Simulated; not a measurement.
**Tl_Al (+1) in a 54-atom cell of AlN (F-43m)**

How does the lattice of AlN (F-43m) respond to Tl_Al at charge +1, and which states lie at the filling edge? The model is a cell of 54 host atoms with 1 Al taken out and 1 Tl put in.

Calculated with an electronic-structure code; plane-wave PAW DFT, r2SCAN; relaxation and single points of a defect supercell at fixed charge in a uniform background.

### Step 1. The structure

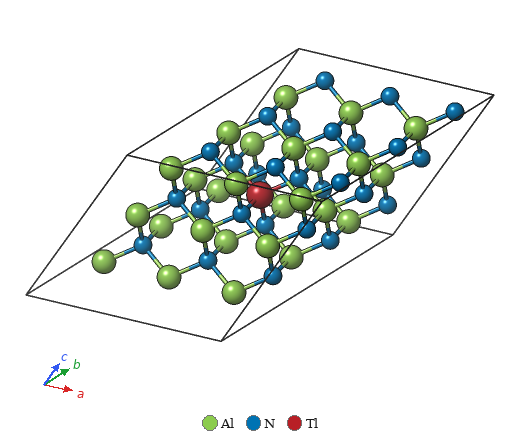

Start, viewed from a free direction; aluminium green, nitrogen blue, thallium red.

The cell holds 54 atoms: 26 Al, 27 N and 1 Tl. Cell: a = 9.269 Å, b = 9.269 Å, c = 9.269 Å, α = 60.0°, β = 60.0°, γ = 60.0°. It derives from AlN (space group F-43m). Nearest the centre at fractional (0.333, 0.667, 0.667): Tl35 at 0.00 Å, N34 at 1.89 Å, N30 at 1.89 Å, N18 at 1.89 Å, N36 at 1.89 Å, Al23 at 3.09 Å, Al31 at 3.09 Å, Al5 at 3.09 Å. The cell carries charge +1.

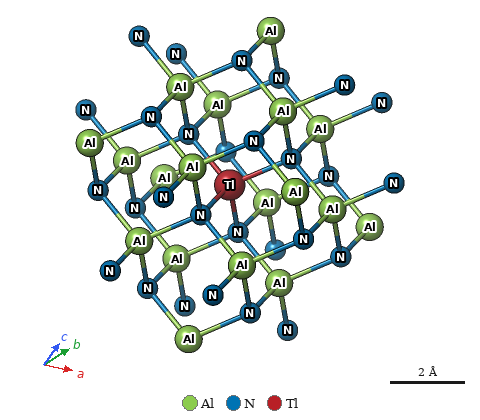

The atoms within 5 Å of the centre.

Coordinates:

```xyz
54
Lattice="0.0000 6.5542 6.5542 6.5542 0.0000 6.5542 6.5542 6.5542 0.0000" Properties=species:S:1:pos:R:3 pbc="T T T"
Al    0.0000    0.0000    0.0000
N     1.0924    1.0924    1.0924
Al    2.1847    2.1847    0.0000
N     3.2771    3.2771    1.0924
Al    4.3695    4.3695    0.0000
N     5.4618    5.4618    1.0924
Al    2.1847    0.0000    2.1847
N     3.2771    1.0924    3.2771
Al    4.3695    2.1847    2.1847
N     5.4618    3.2771    3.2771
Al    6.5542    4.3695    2.1847
N     7.6466    5.4618    3.2771
Al    4.3695    0.0000    4.3695
N     5.4618    1.0924    5.4618
Al    6.5542    2.1847    4.3695
N     7.6466    3.2771    5.4618
Al    8.7389    4.3695    4.3695
N     9.8313    5.4618    5.4618
Al    0.0000    2.1847    2.1847
N     1.0924    3.2771    3.2771
Al    2.1847    4.3695    2.1847
N     3.2771    5.4618    3.2771
Al    4.3695    6.5542    2.1847
N     5.4618    7.6466    3.2771
Al    2.1847    2.1847    4.3695
N     3.2771    3.2771    5.4618
Al    4.3695    4.3695    4.3695
N     5.4618    5.4618    5.4618
Al    6.5542    6.5542    4.3695
N     7.6466    7.6466    5.4618
Al    4.3695    2.1847    6.5542
N     5.4618    3.2771    7.6466
Al    6.5542    4.3695    6.5542
N     7.6466    5.4618    7.6466
Tl    8.7389    6.5542    6.5542
N     9.8313    7.6466    7.6466
Al    0.0000    4.3695    4.3695
N     1.0924    5.4618    5.4618
Al    2.1847    6.5542    4.3695
N     3.2771    7.6466    5.4618
Al    4.3695    8.7389    4.3695
N     5.4618    9.8313    5.4618
Al    2.1847    4.3695    6.5542
N     3.2771    5.4618    7.6466
Al    4.3695    6.5542    6.5542
N     5.4618    7.6466    7.6466
Al    6.5542    8.7389    6.5542
N     7.6466    9.8313    7.6466
Al    4.3695    4.3695    8.7389
N     5.4618    5.4618    9.8313
Al    6.5542    6.5542    8.7389
N     7.6466    7.6466    9.8313
Al    8.7389    8.7389    8.7389
N     9.8313    9.8313    9.8313
```

Screening for the image-charge correction: ε∞ = 4.64, ε0 = 8.51, computed on the host (DFPT, PBEsol, on the r2SCAN cell), and a cell off the functional's own equilibrium shifts the ionic part.

The cell's shortest repeat is 9.3 Å.

The run is spin-polarised, with the moment locked to 1 μB.

### Step 2. Geometry, r2SCAN

Random displacements of about 0.05 Å break the site symmetry at the start, so that the relaxation can reach a distorted minimum if there is one. Forces are taken at one point at (¼, ¼, ¼). The cell holds 1 electron fewer than the neutral one, with a uniform background that keeps it neutral on the whole. The electron count is odd, so at least one spin is unpaired; this run locks the moment at 1 μB.

Contents of qp1_M1.relax/input.yaml:

```yaml
crystal:
  lattice:
    - [0.0, 6.55418986, 6.55418986]
    - [6.55418986, 0.0, 6.55418986]
    - [6.55418986, 6.55418986, 0.0]
  atoms:
    - { symbol: Al, position: [0.0, 0.0, 0.0] }
    - { symbol: "N", position: [0.08333333, 0.08333333, 0.08333333] }
    - { symbol: Al, position: [0.0, 0.0, 0.33333333] }
    - { symbol: "N", position: [0.08333333, 0.08333333, 0.41666667] }
    - { symbol: Al, position: [0.0, 0.0, 0.66666667] }
    - { symbol: "N", position: [0.08333333, 0.08333333, 0.75] }
    - { symbol: Al, position: [0.0, 0.33333333, 0.0] }
    - { symbol: "N", position: [0.08333333, 0.41666667, 0.08333333] }
    - { symbol: Al, position: [0.0, 0.33333333, 0.33333333] }
    - { symbol: "N", position: [0.08333333, 0.41666667, 0.41666667] }
    - { symbol: Al, position: [0.0, 0.33333333, 0.66666667] }
    - { symbol: "N", position: [0.08333333, 0.41666667, 0.75] }
    - { symbol: Al, position: [0.0, 0.66666667, 0.0] }
    - { symbol: "N", position: [0.08333333, 0.75, 0.08333333] }
    - { symbol: Al, position: [0.0, 0.66666667, 0.33333333] }
    - { symbol: "N", position: [0.08333333, 0.75, 0.41666667] }
    - { symbol: Al, position: [0.0, 0.66666667, 0.66666667] }
    - { symbol: "N", position: [0.08333333, 0.75, 0.75] }
    - { symbol: Al, position: [0.33333333, 0.0, 0.0] }
    - { symbol: "N", position: [0.41666667, 0.08333333, 0.08333333] }
    - { symbol: Al, position: [0.33333333, 0.0, 0.33333333] }
    - { symbol: "N", position: [0.41666667, 0.08333333, 0.41666667] }
    - { symbol: Al, position: [0.33333333, 0.0, 0.66666667] }
    - { symbol: "N", position: [0.41666667, 0.08333333, 0.75] }
    - { symbol: Al, position: [0.33333333, 0.33333333, 0.0] }
    - { symbol: "N", position: [0.41666667, 0.41666667, 0.08333333] }
    - { symbol: Al, position: [0.33333333, 0.33333333, 0.33333333] }
    - { symbol: "N", position: [0.41666667, 0.41666667, 0.41666667] }
    - { symbol: Al, position: [0.33333333, 0.33333333, 0.66666667] }
    - { symbol: "N", position: [0.41666667, 0.41666667, 0.75] }
    - { symbol: Al, position: [0.33333333, 0.66666667, 0.0] }
    - { symbol: "N", position: [0.41666667, 0.75, 0.08333333] }
    - { symbol: Al, position: [0.33333333, 0.66666667, 0.33333333] }
    - { symbol: "N", position: [0.41666667, 0.75, 0.41666667] }
    - { symbol: Tl, position: [0.33333333, 0.66666667, 0.66666667] }
    - { symbol: "N", position: [0.41666667, 0.75, 0.75] }
    - { symbol: Al, position: [0.66666667, 0.0, 0.0] }
    - { symbol: "N", position: [0.75, 0.08333333, 0.08333333] }
    - { symbol: Al, position: [0.66666667, 0.0, 0.33333333] }
    - { symbol: "N", position: [0.75, 0.08333333, 0.41666667] }
    - { symbol: Al, position: [0.66666667, 0.0, 0.66666667] }
    - { symbol: "N", position: [0.75, 0.08333333, 0.75] }
    - { symbol: Al, position: [0.66666667, 0.33333333, 0.0] }
    - { symbol: "N", position: [0.75, 0.41666667, 0.08333333] }
    - { symbol: Al, position: [0.66666667, 0.33333333, 0.33333333] }
    - { symbol: "N", position: [0.75, 0.41666667, 0.41666667] }
    - { symbol: Al, position: [0.66666667, 0.33333333, 0.66666667] }
    - { symbol: "N", position: [0.75, 0.41666667, 0.75] }
    - { symbol: Al, position: [0.66666667, 0.66666667, 0.0] }
    - { symbol: "N", position: [0.75, 0.75, 0.08333333] }
    - { symbol: Al, position: [0.66666667, 0.66666667, 0.33333333] }
    - { symbol: "N", position: [0.75, 0.75, 0.41666667] }
    - { symbol: Al, position: [0.66666667, 0.66666667, 0.66666667] }
    - { symbol: "N", position: [0.75, 0.75, 0.75] }
  host:
    repeats: [3, 3, 3]
    atoms:
      - { symbol: Al, position: [0.0, 0.0, 0.0] }
      - { symbol: "N", position: [0.25, 0.25, 0.25] }
total_charge: 1
basis:
  ecutwfc: 500
  xc_grid: 2
hamiltonian:
  xc: r2scan
  pseudopotentials: { kind: paw, paw: { folder: soft_1 } }
kpoints:
  mp_grid: { grid: [1, 1, 1], shift: [0.25, 0.25, 0.25] }
magnetization:
  spin_polarized: true
  initial_magnetization: 1
  spin_locking: { lock_magnetization: hard }
scf:
  occupations: { method: fixed }
  max_iter: 80
output:
  forces: true
  charged_corrections:
    epsilon: 4.64
    static_epsilon: 8.51
    defect_position: [0.333333, 0.666667, 0.666667]
relax:
  f_tol: 0.02
  max_steps: 80
  random_displacement: { amplitude: 0.05, seed: 3812 }
checkpoint:
  write: "../qp1_M1.relax.run"
  compress: false
  write_wavefunctions: true
  write_every: 100000
```

Started as:

```sh
> dft run input.yaml --threads 4 --pin off --max-ram 7536MiB --backend cpu --events-out ev --progress --plain --runs-dir out
```

Numbers of over 12 decimals in the logs are rounded to 6 here.

The log of the run:

```text
[... repeated set-up lines and file paths are left out, and long positions are rounded to six places ...]
Warning: This run holds its total moment fixed (magnetization.spin_locking.lock_magnetization: hard) and mixes its density by anderson or broyden (scf.mixing.algorithm, typed or taken by auto). [...]
Engine: dft, x86_64-unknown-linux-gnu
Pseudopotentials: kind: paw
Pseudopotential: Al, paw, valence charge 3, recommended cutoff 500 eV (meta_gga), soft_1/Al.paw
Pseudopotential: N, paw, valence charge 5, recommended cutoff 500 eV (meta_gga), soft_1/N.paw
Pseudopotential: Tl, paw, valence charge 13, recommended cutoff 500 eV (meta_gga), soft_1/Tl.paw
Functional definition: r2SCAN
  parameter k0 = 0.174
  parameter k1 = 0.065
  parameter a1 = 4.9479
  exchange = r2scan_x(k0 = k0, k1 = k1, a1 = a1)
  correlation = r2scan_c
Crystal: 54 atoms, lattice volume = 563.102 Å³
Basis set: ecut = 500 eV, 14331 PW (Γ), exchange–correlation on 144×144×144 points (8 copies of the dense FFT grid, shifted against one another)
Bands: 167, of which v1, the nominal top of the filled ones, is band 113 counted from 1 (112 counted from 0)
Symmetry: 1 space group operations
k-points: 1
Non-local potential: Al, projectors of the file, l = 0: 2, l = 1: 2, l = 2: 1
Non-local potential: N, projectors of the file, l = 0: 2, l = 1: 2, l = 2: 1
Non-local potential: Tl, projectors of the file, l = 0: 2, l = 1: 2, l = 2: 2, l = 3: 1
PAW form: soft (Blöchl's): semilocal exchange-correlation on the pseudo side does not see the compensation charge
PAW frozen core: Al, regenerated for the run's functional (the file was generated under x = pbe(κ = 0.804, μ = 0.219515), c = pbe(β = 0.066725))
PAW frozen core: N, regenerated for the run's functional (the file was generated under x = pbe(κ = 0.804, μ = 0.219515), c = pbe(β = 0.066725))
PAW frozen core: Tl, regenerated for the run's functional (the file was generated under x = pbe(κ = 0.804, μ = 0.219515), c = pbe(β = 0.066725))
PAW one-centre angular grid: Al, 302 points (default); XC on 160 Gauss nodes
PAW one-centre angular grid: N, 302 points (default); XC on 160 Gauss nodes
PAW one-centre angular grid: Tl, 590 points (default); XC on 160 Gauss nodes
Initial density: superposition of atomic densities (chi_scale 0.1, normalization cell, long waves kept (reshape's long-wave potential 0.26 eV rms))
Starting moments: Σ|m| = 1 μB on 54 of 54 sites
Initial wavefunctions: pseudopotential atomic-orbital guess
Functional: x = r2scan, c = r2scan; τ floored in thin density (d = 2e-4 eV/Å³)
SCF iter   1: F=—  HF=-36011.861762 eV  |F-HF|=—  |Δ(HF+E_count)|=         —  Δρ=7.01e-2 (↑7.01e-2 ↓6.88e-2)  dr2=1.36e2  dr2_τ=3.80e0  dr2_m=7.51e-2  M=1.000 μB ∫|m|=1.006 μB  β_m=1.20  ethr=3.10e-3  ⟨swp⟩=5.0  Hψ=1158  notcnv=0  defer=100
preconditioner: auto → Resta (q_TF=auto, 2.341 Å⁻¹)  ε∞=3.3  [insulator: Δε(μ)=0.095 eV  Ē_g=15.492 eV  n_scr=112 (ndim 8)  ℏωp=23.5 eV  f_vac=0.000  ε∞_Penn≈3.3]
spin=Collinear: Resta preconditioning applied to the charge; magnetization (m = ρ↑ − ρ↓) channel mixes plain (no charge-response kernel on spin).
SCF iter   2: F=—  HF=-35984.645694 eV  |F-HF|=—  |Δ(HF+E_count)|=    2.72e1  Δρ=3.61e-2 (↑3.61e-2 ↓3.58e-2)  dr2=3.69e1  dr2_τ=2.95e-1  dr2_m=2.43e-2  M=1.000 μB ∫|m|=1.167 μB  β_m=1.20  ethr=3.10e-3  ⟨swp⟩=3.0  Hψ=590  notcnv=0  defer=103  κ⁻¹=1.0e0(r=1)
SCF iter   3: F=—  HF=-35980.334993 eV  |F-HF|=—  |Δ(HF+E_count)|=    4.31e0  Δρ=1.94e-2 (↑1.78e-2 ↓1.94e-2)  dr2=5.06e0  dr2_τ=5.35e-2  dr2_m=6.33e-2  M=1.000 μB ∫|m|=1.251 μB  β_m=1.20  ethr=3.10e-3  ⟨swp⟩=3.0  Hψ=476  notcnv=0  defer=101  κ⁻¹=6.6e-2(r=2)
SCF iter   4: F=—  HF=-35980.716490 eV  |F-HF|=—  |Δ(HF+E_count)|=   3.81e-1  Δρ=1.29e-2 (↑1.29e-2 ↓1.29e-2)  dr2=2.03e0  dr2_τ=2.81e-2  dr2_m=1.23e-2  M=1.000 μB ∫|m|=1.168 μB  β_m=1.20  ethr=2.25e-3  ⟨swp⟩=2.0  Hψ=355  notcnv=0  defer=104  κ⁻¹=1.3e-2(r=3)
SCF iter   5: F=—  HF=-35980.928383 eV  |F-HF|=—  |Δ(HF+E_count)|=   2.12e-1  Δρ=6.46e-3 (↑5.26e-3 ↓6.46e-3)  dr2=4.33e-1  dr2_τ=6.92e-3  dr2_m=1.75e-2  M=1.000 μB ∫|m|=1.190 μB  β_m=1.20  ethr=9.04e-4  ⟨swp⟩=3.0  Hψ=463  notcnv=0  defer=104  κ⁻¹=2.3e-3(r=4)
SCF iter   6: F=—  HF=-35980.970109 eV  |F-HF|=—  |Δ(HF+E_count)|=   4.17e-2  Δρ=4.29e-3 (↑2.96e-3 ↓4.29e-3)  dr2=1.80e-1  dr2_τ=1.73e-3  dr2_m=6.67e-3  M=1.000 μB ∫|m|=1.163 μB  β_m=1.20  ethr=1.93e-4  ⟨swp⟩=2.0  Hψ=580  notcnv=0  defer=104  κ⁻¹=1.0e-3(r=5)
SCF iter   7: F=—  HF=-35980.979473 eV  |F-HF|=—  |Δ(HF+E_count)|=   9.36e-3  Δρ=2.08e-3 (↑2.08e-3 ↓2.07e-3)  dr2=5.01e-2  dr2_τ=4.34e-4  dr2_m=7.05e-4  M=1.000 μB ∫|m|=1.163 μB  β_m=1.20  ethr=7.98e-5  ⟨swp⟩=3.0  Hψ=467  notcnv=0  defer=105  κ⁻¹=3.6e-4(r=6)
SCF iter   8: F=—  HF=-35980.992336 eV  |F-HF|=—  |Δ(HF+E_count)|=   1.29e-2  Δρ=1.03e-3 (↑9.83e-4 ↓1.03e-3)  dr2=1.10e-2  dr2_τ=1.23e-4  dr2_m=3.57e-4  M=1.000 μB ∫|m|=1.154 μB  β_m=1.20  ethr=2.23e-5  ⟨swp⟩=3.0  Hψ=464  notcnv=0  defer=105  κ⁻¹=9.9e-5(r=7)
SCF iter   9: F=—  HF=-35980.995310 eV  |F-HF|=—  |Δ(HF+E_count)|=   2.97e-3  Δρ=4.17e-4 (↑4.15e-4 ↓4.17e-4)  dr2=2.43e-3  dr2_τ=3.33e-5  dr2_m=1.47e-4  M=1.000 μB ∫|m|=1.157 μB  β_m=1.20  ethr=4.89e-6  ⟨swp⟩=2.0  Hψ=463  notcnv=0  defer=105  κ⁻¹=4.1e-5(r=8)
[...]
relax step   7: F+E_penalty+E_count = -35986.76387782 eV  Δ(F+E_penalty+E_count) = -2.116e-4 eV  max|allowed force component| = 5.286e-3 eV/Å  Δτ_max = 0.0039 Å  (9 SCF iters, accepted)
NSCF: frozen V_eff on 1 k-points
the band table was solved once a step of the walk had ended and its energy, with any forces and stress, was formed, with the checks that follow a solve (1939 applications of the Hamiltonian). They found nothing against the state; [...]
iter 1 solved again at ethr=2.91e-12 eV; its pass at ethr=3.10e-3 eV (dr2=6.54e-9 eV) is discarded
SCF iter   1: F=—  HF=-35986.763878 eV  |F-HF|=—  |Δ(HF+E_count)|=         —  Δρ=7.89e-7 (↑7.11e-7 ↓7.89e-7)  dr2=6.52e-9  dr2_τ=1.09e-10  dr2_m=3.45e-10  M=1.000 μB ∫|m|=1.201 μB  β_m=1.20  ethr=2.91e-12  ⟨swp⟩=1.0  Hψ=934  notcnv=0
SCF iter   2: F=-35986.763878 eV  HF=-35986.763878 eV  |F-HF|=2.04e-9  |Δ(HF+E_count)|=   2.49e-9  Δρ=5.24e-7 (↑4.78e-7 ↓5.24e-7)  dr2=3.11e-9  dr2_τ=3.72e-11  dr2_m=4.87e-11  M=1.000 μB ∫|m|=1.201 μB  ethr=2.90e-12  ⟨swp⟩=2.0  Hψ=567  notcnv=0
SCF 8 converged in 2 iterations: F = -35986.763878 eV  dr2 = 3.11e-9
NSCF: frozen V_eff on 1 k-points
the band table was solved once a step of the walk had ended and its energy, with any forces and stress, was formed, with the checks that follow a solve (1284 applications of the Hamiltonian). They found nothing against the state; [...]
SCF converged after 2 iterations
Stability not checked: this state was not tested for a lower state beside it, because the mixer in use, unlike msr1, does not test its closes by its own steps (another_mixer; see scf.mixing.algorithm and scf.lower_state_search)
Magnetization: 1.0000 μB (113.0000 up, 112.0000 down)
Absolute magnetization: 1.2085 μB (∫|ρ↑−ρ↓|, with the PAW one-centre terms)
Spin contamination: 0.0086 ħ² per cell (⟨S²⟩ above its minimum at these occupations)
Per-site moments (μB) at R_I (Å): [(-1.9979375358046524e-5, 0.779655), (-0.000100378, 0.777346), (-3.834546587929555e-5, 0.778734), [... 51 left out ...]
Free energy (F): -35986.763878 eV
Harris-Foulkes:  -35986.763878 eV  (|F-HF|=2.04e-9)
Internal energy: -35986.763878 eV  (E = F + TS)
E sigma→0 (E₀):  -35986.763878 eV
Fermi energy:    7.321195 (↑ 7.209266, ↓ 7.321195) eV
--- Per-component energies (eV) ---
  E_band       = 351.725041
  E_kinetic    = 4506.369416
  E_local      = -6690.228093  (includes V_loc(G=0)·N_el)
  E_nonlocal   = 1486.798667
  E_hartree    = 2529.636444
  E_xc         = -2726.546607
  E_vxc        = -3268.270380  (∫ρ·V_xc dr)
  E_paw        = -26080.086630  (= ΣΔE_a)
  E_vpaw       = -918.772272  (= ΣTr[D̂ρ^β])
  E_aug_tail   = -0.000229  (compensation charges beyond the density's cutoff)
  E_vtau       = 176.554917  (kinetic-family band-sum trace: ∫τ·v_τ [+ j·A + Jᵃ·Aᵃ] dr)
  E_ewald      = -9011.385339
  E_core_change = -1.321507  (= ΣΔE_core)
  E_smearing   = -0.000000  (= −TS)
  E_closure    = 0.000000  (closes the sum)
  E_deformation_potential = 17.568755  (in the stress; not in F)
  Σ components = -35986.763878   (vs F -35986.763878, Δ=0.00e0)
--- Forces (eV/Å), atoms counted from 1 ---
  atom   1  Al     0.00005629     0.00097104     0.00151664
  atom   2  N      0.00062342    -0.00077490    -0.00058105
  [... 2 atoms left out ...]
  atom   5  Al     0.00158152    -0.00049236     0.00437670
  [... 7 atoms left out ...]
  atom  13  Al     0.00122119     0.00282560    -0.00251302
  [... 4 atoms left out ...]
  atom  18  N     -0.00289501     0.00029700     0.00137507
  [... 4 atoms left out ...]
  atom  23  Al     0.00182595     0.00147591     0.00160077
  [... 6 atoms left out ...]
  atom  30  N      0.00131647    -0.00011873     0.00230975
  atom  31  Al     0.00269329     0.00358104    -0.00008805
  [... 2 atoms left out ...]
  atom  34  N      0.00114521     0.00324532     0.00221012
  atom  35  Tl    -0.00197225    -0.00241943    -0.00482600
  atom  36  N     -0.00307567    -0.00001283     0.00395075
  [... 16 atoms left out ...]
  atom  53  Al     0.00040871    -0.00048897    -0.00111511
  [... 1 atom left out ...]
  max |Σ_I F_I| component: 2.43e-2 eV/Å
--- Charged-cell corrections in eV (Makov–Payne, q = +1.000 e, ε = 8.510) ---
  F (periodic)     = -35986.763878  (uncorrected; the corrections below are reported, never added to it)
  E_corr1          = +0.295917  (monopole, q²α_M/2εL)
  F Makov-Payne    = -35986.467961  (F + E_corr1; no measured alignment; for a localised charge, not one spread in a band: unchecked)
  no potential alignment in this run, which stands beside a crystal: run the host's input off dft write-host-input, and read the two finished runs by dft place-levels (neither reads a slab, a wire or a sheet, whose cell leaves a vacuum)
--- Band table (eV) ---
  k-point 0 ↑: bands = ["-8.7143", "-8.0595", "-7.8661", "-7.7041", [... 159 left out ...] "18.5677", "18.6124", "19.0358", "19.1824"]
  k-point 0 ↓: bands = ["-8.6063", "-7.8906", "-7.5860", "-7.5651", [... 159 left out ...] "18.6156", "18.6304", "19.0447", "19.1978"]
--- Relaxed structure (7 steps of the walk, 7 accepted, 0 SCFs on fresh bases) ---
  F+E_penalty+E_count = -35986.76387782 eV   max|allowed force component| = 5.286e-3 eV/Å
  atoms:
    - { symbol: Al, position: [-0.001533, 0.001309, -0.000190] }
    - { symbol: N, position: [0.082296, 0.084267, 0.083543] }
    [... 2 atoms left out ...]
    - { symbol: Al, position: [-0.006732, 0.006938, 0.666510] }
    [... 7 atoms left out ...]
    - { symbol: Al, position: [-0.004332, 0.666282, 0.005411] }
    [... 4 atoms left out ...]
    - { symbol: N, position: [0.050400, 0.762060, 0.758277] }
    [... 4 atoms left out ...]
    - { symbol: Al, position: [0.331305, 0.006971, 0.666707] }
    [... 6 atoms left out ...]
    - { symbol: N, position: [0.426552, 0.385881, 0.758274] }
    - { symbol: Al, position: [0.331822, 0.667340, 0.005283] }
    [... 2 atoms left out ...]
    - { symbol: N, position: [0.427548, 0.763064, 0.378169] }
    - { symbol: Tl, position: [0.331875, 0.667380, 0.671579] }
    - { symbol: N, position: [0.427486, 0.763015, 0.760513] }
    [... 16 atoms left out ...]
    - { symbol: Al, position: [0.671466, 0.666806, 0.666715] }
    [... 1 atom left out ...]
```

The job ended after 3.2 min (4 threads of Intel Xeon Platinum 8259CL at 2.50GHz (Skylake/Cascade Lake), shared host; peak memory 1.9 GiB).

(Part 1 of 2 ends here.)

[Logs are printed without paths, hosts, clocks, repeated set-up lines and the standing remarks that a program may print on its own settings, such as how far it seeks lower states.]

[Hosts, paths, dates, database ids (printed as entryN), source tags and the programs' standing remarks are cut or masked in the printed files.]

[A defect's name tells the site on which it was built; relaxed atoms can leave that site.]

[For some hosts the program warned that the k-mesh of the response run may be too coarse for force constants and the static dielectric constant; such warnings are not shown here.]
